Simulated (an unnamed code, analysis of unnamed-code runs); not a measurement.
# Can an added hole hop between Br atoms in MnBr2 (I4_1/amd)?, part 2 of 3

Question: does an added hole stay on the Br atom where it is started in MnBr2 (I4_1/amd), and if so, how high is the barrier for a hop to another Br site nearby? Model: a cell of 48 host atoms.

unnamed code; plane-wave PAW DFT, PBEsol+U; relaxation of all atoms of a supercell at fixed charge in a uniform background; PAW set soft_1.

So far. Step 2 (The cell without the carrier): The largest displacement from an ideal site is 0.024 Å.

## 3. The hole on the first site

The nearest neighbour or neighbours of the site start displaced and the site's starting moment is changed by the carrier's spin, since a carrier doesn't trap itself in the undistorted lattice.

A.relax/input.yaml

```yaml
crystal:
  lattice:
    - [10.95194635, -6.0e-08, 0.0]
    - [-6.0e-08, 10.95194635, 0.0]
    - [0.0, 0.0, 10.94977192]
  atoms:
    - { symbol: Mn, position: [0.374474, 0.374316, 0.642724], spin: 5.0 }
    - { symbol: Mn, position: [0.373955, 0.874688, 0.124271], spin: 5.0 }
    - { symbol: Mn, position: [0.874974, 0.37391, 0.124724], spin: 5.0 }
    - { symbol: Mn, position: [0.874366, 0.874626, 0.624667], spin: 5.0 }
    - { symbol: Mn, position: [0.375101, 0.12542, 0.875051], spin: -5.0 }
    - { symbol: Mn, position: [0.374677, 0.643278, 0.373897], spin: -5.0 }
    - { symbol: Mn, position: [0.874871, 0.124935, 0.375208], spin: -5.0 }
    - { symbol: Mn, position: [0.874664, 0.624482, 0.874476], spin: -5.0 }
    - { symbol: Mn, position: [0.125265, 0.124306, 0.624724], spin: 5.0 }
    - { symbol: Mn, position: [0.124134, 0.624613, 0.124825], spin: 5.0 }
    - { symbol: Mn, position: [0.624987, 0.12404, 0.125435], spin: 5.0 }
    - { symbol: Mn, position: [0.624406, 0.624419, 0.62492], spin: 5.0 }
    - { symbol: Mn, position: [0.124435, 0.374433, 0.874766], spin: -5.0 }
    - { symbol: Mn, position: [0.124455, 0.874353, 0.375322], spin: -5.0 }
    - { symbol: Mn, position: [0.642866, 0.374439, 0.374297], spin: -5.0 }
    - { symbol: Mn, position: [0.624732, 0.874582, 0.874867], spin: -5.0 }
    - { symbol: Br, position: [0.119719, 0.379503, 0.120166] }
    - { symbol: Br, position: [0.119528, 0.879424, 0.620404] }
    - { symbol: Br, position: [0.619781, 0.379568, 0.620074] }
    - { symbol: Br, position: [0.619139, 0.8793, 0.120278] }
    - { symbol: Br, position: [0.379807, 0.379873, 0.379271], spin: 1.0 }
    - { symbol: Br, position: [0.379837, 0.880151, 0.879317] }
    - { symbol: Br, position: [0.879688, 0.379478, 0.879293] }
    - { symbol: Br, position: [0.879705, 0.879912, 0.379419] }
    - { symbol: Br, position: [0.129911, 0.36925, 0.629356] }
    - { symbol: Br, position: [0.129311, 0.869492, 0.129642] }
    - { symbol: Br, position: [0.630093, 0.369008, 0.129381] }
    - { symbol: Br, position: [0.629661, 0.869446, 0.629612] }
    - { symbol: Br, position: [0.36952, 0.369996, 0.869891] }
    - { symbol: Br, position: [0.369437, 0.869745, 0.369901] }
    - { symbol: Br, position: [0.869599, 0.369706, 0.370201] }
    - { symbol: Br, position: [0.869584, 0.869272, 0.869984] }
    - { symbol: Br, position: [0.130247, 0.129599, 0.870115] }
    - { symbol: Br, position: [0.129867, 0.629499, 0.370195] }
    - { symbol: Br, position: [0.629906, 0.129778, 0.370535] }
    - { symbol: Br, position: [0.629833, 0.629532, 0.870164] }
    - { symbol: Br, position: [0.379958, 0.119537, 0.12035] }
    - { symbol: Br, position: [0.379691, 0.619515, 0.61977] }
    - { symbol: Br, position: [0.880196, 0.119444, 0.620357] }
    - { symbol: Br, position: [0.879606, 0.618983, 0.119903] }
    - { symbol: Br, position: [0.369985, 0.129617, 0.629617] }
    - { symbol: Br, position: [0.369195, 0.629725, 0.129084] }
    - { symbol: Br, position: [0.86999, 0.129212, 0.129778] }
    - { symbol: Br, position: [0.869455, 0.629585, 0.629111] }
    - { symbol: Br, position: [0.11969, 0.119345, 0.379469] }
    - { symbol: Br, position: [0.119526, 0.619343, 0.879451] }
    - { symbol: Br, position: [0.619927, 0.11936, 0.879928] }
    - { symbol: Br, position: [0.619661, 0.619594, 0.379459] }
total_charge: 1
basis:
  ecutwfc: 420
  xc_grid: 2
hamiltonian:
  xc: pbesol
  hubbard:
    sites:
      - { species: Mn, l: d, u_eff: 4.0 }
      - { species: Br, l: p, u_eff: 7.0 }
    projectors: ortho-atomic
  pseudopotentials: { kind: paw, paw: { folder: soft_1 }, xc_functional: pbe }
kpoints:
  mp_grid: { grid: [1, 1, 1] }
magnetization:
  spin_polarized: true
  initial_magnetization: 1
  spin_locking: { lock_magnetization: hard }
scf:
  occupations: { method: fermi_dirac, width: 0.01 }
  max_iter: 120
  lower_state_search: "off"
output:
  forces: true
relax:
  f_tol: 0.015
  max_steps: 70
  escape_saddle: false
checkpoint:
  write: "../A.relax.run"
  compress: false
  write_wavefunctions: true
  write_every: 100000
```

Started as:

```
> dft run input.yaml --threads 8 --pin off --max-ram 17899MiB --backend cpu --events-out ev --progress --plain --runs-dir out
```

Numbers of over 12 decimals in the logs are rounded to 6 here.

The log of the run:

```text
[...]
Crystal: 48 atoms, lattice volume = 1313.372 Å³
Basis set: ecut = 420 eV, 25677 PW (Γ), exchange–correlation on 150×150×150 points (8 copies of the dense FFT grid, shifted against one another)
Bands: 280, of which v1, the nominal top of the filled ones, is band 232 counted from 1 (231 counted from 0)
Symmetry: 1 space group operations
[...]
k-points: 1
[...]
Starting moments: Σ|m| = 81 μB on 17 of 48 sites
[...]
SCF iter   1: F=—  HF=-149477.944880 eV  |F-HF|=—  |Δ(HF+E_count)|=         —  Δρ=5.80e-2 (↑5.52e-2 ↓5.80e-2)  dr2=1.95e2  dr2_m=1.74e0  M=1.000 μB ∫|m|=75.635 μB  β_m=0.30  ethr=3.10e-3  ⟨swp⟩=5.0  Hψ=1824  notcnv=0  defer=16
[...]
SCF iter  15: F=-149452.863450 eV  HF=-149452.863445 eV  |F-HF|=4.59e-6  |Δ(HF+E_count)|=   7.44e-5  Δρ=1.16e-5 (↑2.04e-6 ↓1.16e-5)  dr2=2.29e-6  dr2_m=4.27e-7  M=1.000 μB ∫|m|=80.054 μB  ethr=8.18e-10  ⟨swp⟩=5.0  Hψ=1754  notcnv=0
SCF 1 converged in 15 iterations: F = -149452.863450 eV  dr2 = 2.29e-6
[...]
relax step   1: F+E_penalty+E_count = -149452.86344979 eV  Δ(F+E_penalty+E_count) = +0.000e0 eV  max|allowed force component| = 6.463e-1 eV/Å  Δτ_max = 0.0000 Å  (15 SCF iters, dr2 threshold 5.63e-6 eV, accepted)
[...]
relax step   2: F+E_penalty+E_count = -149453.16936232 eV  Δ(F+E_penalty+E_count) = -3.059e-1 eV  max|allowed force component| = 2.787e-1 eV/Å  Δτ_max = 0.1971 Å  (6 SCF iters, dr2 threshold 2.61e-5 eV, accepted)
relax step   3: F+E_penalty+E_count = -149453.24298482 eV  Δ(F+E_penalty+E_count) = -7.362e-2 eV  max|allowed force component| = 1.998e-1 eV/Å  Δτ_max = 0.0754 Å  (16 SCF iters, dr2 threshold 4.86e-6 eV, accepted)
relax step   4: F+E_penalty+E_count = -149453.28749640 eV  Δ(F+E_penalty+E_count) = -4.451e-2 eV  max|allowed force component| = 1.227e-1 eV/Å  Δτ_max = 0.1341 Å  (16 SCF iters, dr2 threshold 7.43e-6 eV, accepted)
relax step   5: F+E_penalty+E_count = -149453.31116953 eV  Δ(F+E_penalty+E_count) = -2.367e-2 eV  max|allowed force component| = 1.053e-1 eV/Å  Δτ_max = 0.2000 Å  (27 SCF iters, dr2 threshold 5.68e-6 eV, accepted)
relax step   6: F+E_penalty+E_count = -149453.32607409 eV  Δ(F+E_penalty+E_count) = -1.490e-2 eV  max|allowed force component| = 5.002e-2 eV/Å  Δτ_max = 0.0470 Å  (24 SCF iters, dr2 threshold 4.19e-6 eV, accepted)
relax step   7: F+E_penalty+E_count = -149453.32489357 eV  Δ(F+E_penalty+E_count) = +1.181e-3 eV  max|allowed force component| = 2.692e-1 eV/Å  Δτ_max = 0.1191 Å  (18 SCF iters, dr2 threshold 5.64e-7 eV, rejected (line search))
relax step   8: F+E_penalty+E_count = -149453.33881130 eV  Δ(F+E_penalty+E_count) = -1.274e-2 eV  max|allowed force component| = 1.176e-1 eV/Å  Δτ_max = 0.0541 Å  (13 SCF iters, accepted)
relax step   9: F+E_penalty+E_count = -149453.34520108 eV  Δ(F+E_penalty+E_count) = -6.390e-3 eV  max|allowed force component| = 4.162e-2 eV/Å  Δτ_max = 0.1000 Å  (24 SCF iters, dr2 threshold 3.12e-6 eV, accepted)
relax step  10: F+E_penalty+E_count = -149453.34656846 eV  Δ(F+E_penalty+E_count) = -1.367e-3 eV  max|allowed force component| = 1.676e-2 eV/Å  Δτ_max = 0.0174 Å  (13 SCF iters, accepted)
relax step  11: F+E_penalty+E_count = -149453.34702644 eV  Δ(F+E_penalty+E_count) = -4.580e-4 eV  max|allowed force component| = 2.069e-2 eV/Å  Δτ_max = 0.0234 Å  (17 SCF iters, accepted)
relax step  12: F+E_penalty+E_count = -149453.34148129 eV  Δ(F+E_penalty+E_count) = +5.545e-3 eV  max|allowed force component| = 6.576e-2 eV/Å  Δτ_max = 0.0581 Å  (14 SCF iters, rejected (line search))
SCF iter   1: F=—  HF=-149453.353275 eV  |F-HF|=—  |Δ(HF+E_count)|=         —  Δρ=1.25e-3 (↑1.25e-3 ↓1.06e-3)  dr2=2.84e-2  dr2_m=6.53e-3  M=1.000 μB ∫|m|=80.214 μB  β_m=0.30  ethr=6.14e-5  ⟨swp⟩=5.5  Hψ=1467  notcnv=0  defer=35
[...]
SCF iter  11: F=-149453.347669 eV  HF=-149453.347669 eV  |F-HF|=9.64e-8  |Δ(HF+E_count)|=   4.53e-6  Δρ=1.55e-6 (↑4.33e-7 ↓1.55e-6)  dr2=4.15e-8  dr2_m=7.38e-9  M=1.000 μB ∫|m|=80.214 μB  ethr=1.48e-11  ⟨swp⟩=5.5  Hψ=2051  notcnv=0
SCF 13 converged in 11 iterations: F = -149453.347669 eV  dr2 = 4.15e-8
relax step  13: F+E_penalty+E_count = -149453.34766900 eV  Δ(F+E_penalty+E_count) = -6.426e-4 eV  max|allowed force component| = 6.676e-3 eV/Å  Δτ_max = 0.0174 Å  (11 SCF iters, accepted)
NSCF: frozen V_eff on 1 k-points
[...]
SCF converged after 11 iterations
Stability checked in part: among states of this total moment the steps that led to this state did not find it unstable. No probe was made; neither looks for a lower state of another moment (fixed_total_moment; see scf.lower_state_search)
Magnetization: 1.0000 μB (232.0000 up, 231.0000 down)
Absolute magnetization: 80.2053 μB (∫|ρ↑−ρ↓|, with the PAW one-centre terms)
[...]
Per-site moments (μB) at R_I (Å): [(4.539875, 1.044873), (4.623567, 1.099263), (4.623622, 1.099301), [... 45 left out ...]
Free energy (F): -149453.347669 eV
[...]
Internal energy: -149453.347669 eV  (E = F + TS)
E sigma→0 (E₀):  -149453.347669 eV
Fermi energy:    3.406330 (↑ 4.077026, ↓ 3.404776) eV
[...]
--- Forces (eV/Å), atoms counted from 1 ---
  atom   1  Mn     0.00265545     0.00431684    -0.00463674
  atom   2  Mn     0.00003083     0.00007972    -0.00020989
  [... 3 atoms left out ...]
  atom   6  Mn    -0.00359396    -0.00506553     0.00013142
  [... 5 atoms left out ...]
  atom  12  Mn     0.00054655     0.00070664    -0.00184261
  [... 2 atoms left out ...]
  atom  15  Mn    -0.00538200    -0.00235845    -0.00129695
  [... 3 atoms left out ...]
  atom  19  Br    -0.00224365     0.00309032     0.00267128
  [... 1 atom left out ...]
  atom  21  Br     0.00146537     0.00021853     0.00371911
  [... 13 atoms left out ...]
  atom  35  Br    -0.00088756     0.00103357    -0.00275325
  [... 2 atoms left out ...]
  atom  38  Br     0.00262542    -0.00228203     0.00185244
  [... 2 atoms left out ...]
  atom  41  Br    -0.00152203    -0.00102197    -0.00110703
  [... 6 atoms left out ...]
  atom  48  Br    -0.00217565    -0.00147369    -0.00104493
  max |Σ_I F_I| component: 7.80e-5 eV/Å
--- Band table (eV) ---
[...]
Occupation matrices written to <dir>
--- Relaxed structure (13 steps of the walk, 11 accepted, 0 SCFs on fresh bases) ---
  F+E_penalty+E_count = -149453.34766900 eV   max|allowed force component| = 6.676e-3 eV/Å
  atoms:
    - { symbol: Mn, position: [0.381679, 0.381402, 0.664500] }
    - { symbol: Mn, position: [0.374594, 0.870864, 0.120465] }
    [... 3 atoms left out ...]
    - { symbol: Mn, position: [0.373300, 0.648178, 0.380043] }
    [... 5 atoms left out ...]
    - { symbol: Mn, position: [0.629172, 0.628970, 0.624675] }
    [... 2 atoms left out ...]
    - { symbol: Mn, position: [0.648409, 0.373047, 0.380046] }
    [... 3 atoms left out ...]
    - { symbol: Br, position: [0.615937, 0.379941, 0.617642] }
    [... 1 atom left out ...]
    - { symbol: Br, position: [0.358676, 0.358525, 0.338968] }
    [... 13 atoms left out ...]
    - { symbol: Br, position: [0.631526, 0.132651, 0.372974] }
    [... 2 atoms left out ...]
    - { symbol: Br, position: [0.380174, 0.615685, 0.617651] }
    [... 2 atoms left out ...]
    - { symbol: Br, position: [0.373745, 0.141384, 0.629830] }
    [... 6 atoms left out ...]
    - { symbol: Br, position: [0.611597, 0.611353, 0.378330] }
```

Elapsed: 3.8 min, on 8 threads of Arm Neoverse V2, shared host; peak memory 2.3 GiB.

Step by step:

```tsv
step	energy less that of the first step (eV)	largest force component (eV/Å)
1	0.0000	0.6463
2	-0.3059	0.2787
3	-0.3795	0.1998
4	-0.4240	0.1227
5	-0.4477	0.1053
6	-0.4626	0.0500
7	-0.4614	0.2692
8	-0.4754	0.1176
9	-0.4818	0.0416
10	-0.4831	0.0168
11	-0.4836	0.0207
12	-0.4780	0.0658
13	-0.4842	0.0067
```

Relaxation steps 7, 12 were tried and not accepted.

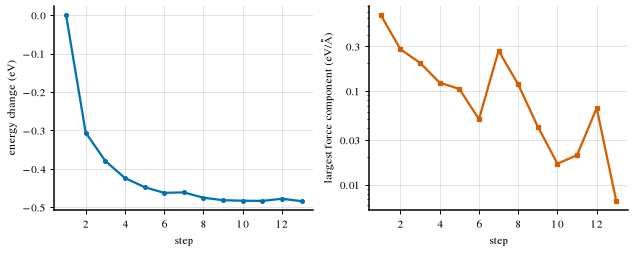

Energy and largest force along the relaxation.

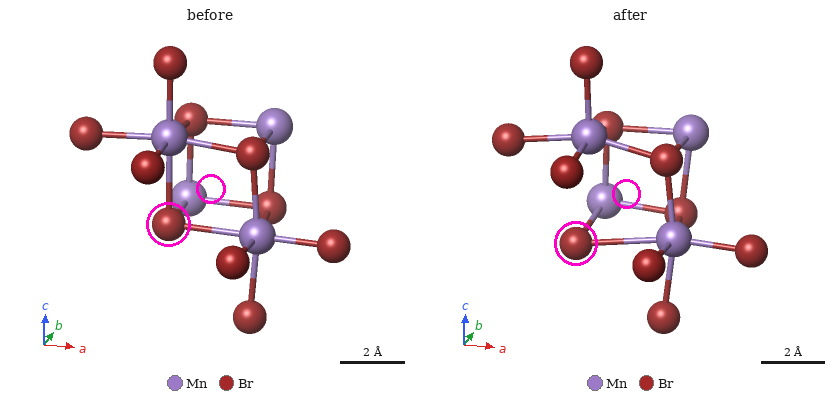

Before and after: the atoms that start within 5 Å of the centre. Br21, which moves most, is ringed if it is among them. A ring with no atom in it marks the empty centre.

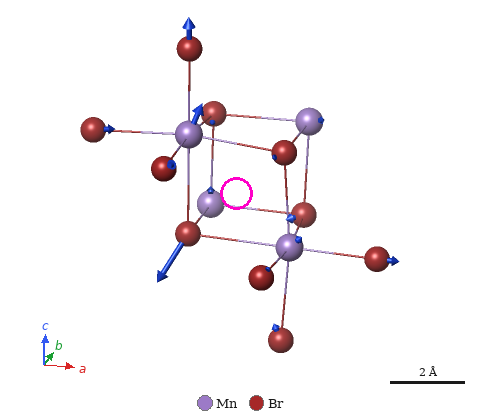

Displacements in the relaxation near the centre, exaggerated; the longest in the cell stands for 0.55 Å. A ring marks the centre wherever it is empty.

The atoms that moved most (Å):

```tsv
atom	dx	dy	dz	length
Br21	-0.231	-0.234	-0.441	0.550
Br29	-0.012	-0.018	0.276	0.277
Mn1	0.079	0.078	0.238	0.263
Br31	0.143	0.007	-0.004	0.143
Br30	0.012	0.138	0.000	0.139
Br25	0.128	0.047	0.005	0.137
Br41	0.041	0.129	0.002	0.135
Br48	-0.088	-0.090	-0.012	0.127
```

The moves above count from the input, in which the site's nearest neighbours were already displaced; the distances below compare with the cell without the carrier.

Distances from Br21 without and with the hole:

```tsv
atom	without (Å)	with (Å)
Mn15	2.68	3.21
Mn6	2.69	3.21
Mn1	2.69	3.58
Br37	4.02	3.60
Br17	4.02	3.60
```

The largest changes of the moments are 0.82 μB on Br21, -0.09 μB on Mn1 and 0.07 μB on Mn15. The largest part sits on the chosen site.

## 4. The hole on the second site

The same start is made on the second site, to get the end of the hop.

B.relax/input.yaml

```yaml
crystal:
  lattice:
    - [10.95194635, -6.0e-08, 0.0]
    - [-6.0e-08, 10.95194635, 0.0]
    - [0.0, 0.0, 10.94977192]
  atoms:
    - { symbol: Mn, position: [0.356486, 0.374316, 0.624733], spin: 5.0 }
    - { symbol: Mn, position: [0.373955, 0.874688, 0.124271], spin: 5.0 }
[... 12 atom lines left out ...]
    - { symbol: Mn, position: [0.624879, 0.374439, 0.356306], spin: -5.0 }
[... 3 atom lines left out ...]
    - { symbol: Br, position: [0.619781, 0.379568, 0.620074], spin: 1.0 }
[... 1 atom line left out ...]
    - { symbol: Br, position: [0.379807, 0.379873, 0.379271] }
[... 16 atom lines left out ...]
    - { symbol: Br, position: [0.379691, 0.619515, 0.61977] }
[... 9 atom lines left out ...]
    - { symbol: Br, position: [0.619661, 0.619594, 0.379459] }
total_charge: 1
basis:
  ecutwfc: 420
  xc_grid: 2
hamiltonian:
  xc: pbesol
  hubbard:
    sites:
      - { species: Mn, l: d, u_eff: 4.0 }
      - { species: Br, l: p, u_eff: 7.0 }
    projectors: ortho-atomic
  pseudopotentials: { kind: paw, paw: { folder: soft_1 }, xc_functional: pbe }
kpoints:
  mp_grid: { grid: [1, 1, 1] }
magnetization:
  spin_polarized: true
  initial_magnetization: 1
  spin_locking: { lock_magnetization: hard }
scf:
  occupations: { method: fermi_dirac, width: 0.01 }
  max_iter: 120
  lower_state_search: "off"
output:
  forces: true
relax:
  f_tol: 0.015
  max_steps: 70
  escape_saddle: false
checkpoint:
  write: "../B.relax.run"
  compress: false
  write_wavefunctions: true
  write_every: 100000
```

The log of the run:

```text
[...]
Crystal: 48 atoms, lattice volume = 1313.372 Å³
Basis set: ecut = 420 eV, 25677 PW (Γ), exchange–correlation on 150×150×150 points (8 copies of the dense FFT grid, shifted against one another)
Bands: 280, of which v1, the nominal top of the filled ones, is band 232 counted from 1 (231 counted from 0)
Symmetry: 1 space group operations
[...]
k-points: 1
[...]
Starting moments: Σ|m| = 81 μB on 17 of 48 sites
[...]
SCF iter   1: F=—  HF=-149478.083074 eV  |F-HF|=—  |Δ(HF+E_count)|=         —  Δρ=5.77e-2 (↑5.52e-2 ↓5.77e-2)  dr2=1.93e2  dr2_m=1.73e0  M=1.000 μB ∫|m|=75.615 μB  β_m=0.30  ethr=3.10e-3  ⟨swp⟩=5.0  Hψ=1821  notcnv=0  defer=16
[...]
Occupation matrices written to <dir>
--- Relaxed structure (10 steps of the walk, 9 accepted, 0 SCFs on fresh bases) ---
  F+E_penalty+E_count = -149453.36406673 eV   max|allowed force component| = 1.238e-2 eV/Å
  atoms:
    - { symbol: Mn, position: [0.351806, 0.374300, 0.621225] }
    - { symbol: Mn, position: [0.373916, 0.874701, 0.125627] }
[...]
- { symbol: Mn, position: [0.370163, 0.629070, 0.375612] }
[...]
- { symbol: Mn, position: [0.624936, 0.647457, 0.621211] }
[...]
- { symbol: Mn, position: [0.618021, 0.381233, 0.334890] }
[...]
- { symbol: Br, position: [0.641238, 0.357988, 0.657058] }
    [... 1 atom left out ...]
    - { symbol: Br, position: [0.384294, 0.379971, 0.383323] }
    [... 13 atoms left out ...]
    - { symbol: Br, position: [0.625949, 0.141491, 0.369703] }
    [... 2 atoms left out ...]
    - { symbol: Br, position: [0.386416, 0.612825, 0.621689] }
    [... 2 atoms left out ...]
    - { symbol: Br, position: [0.368006, 0.133459, 0.627327] }
    [... 6 atoms left out ...]
    - { symbol: Br, position: [0.619270, 0.614958, 0.383315] }
[key lines of the parts left out:]
SCF converged after 6 iterations
Magnetization: 1.0000 μB (232.0000 up, 231.0000 down)
Free energy (F): -149453.364067 eV
Fermi energy:    3.393676 (↑ 4.068453, ↓ 3.388260) eV
```

It took 2.6 min on 8 threads; peak memory 2.3 GiB.

Distances from Br19 without and with the hole:

```tsv
atom	without (Å)	with (Å)
Mn12	2.68	3.20
Mn1	2.68	3.20
Mn15	2.69	3.55
Br47	4.03	3.61
Br23	4.02	3.61
```

The largest changes of the moments are 0.82 μB on Br19, 0.10 μB on Mn15 and -0.06 μB on Mn1. The largest part sits on the chosen site.

(Part 2 of 3 ends here.)

[Logs are printed without paths, hosts, clocks, repeated set-up lines and the standing remarks that a program may print on its own settings, such as how far it seeks lower states.]

[Hosts, paths, dates, database ids (printed as entryN), source tags and the programs' standing remarks are cut or masked in the printed files.]
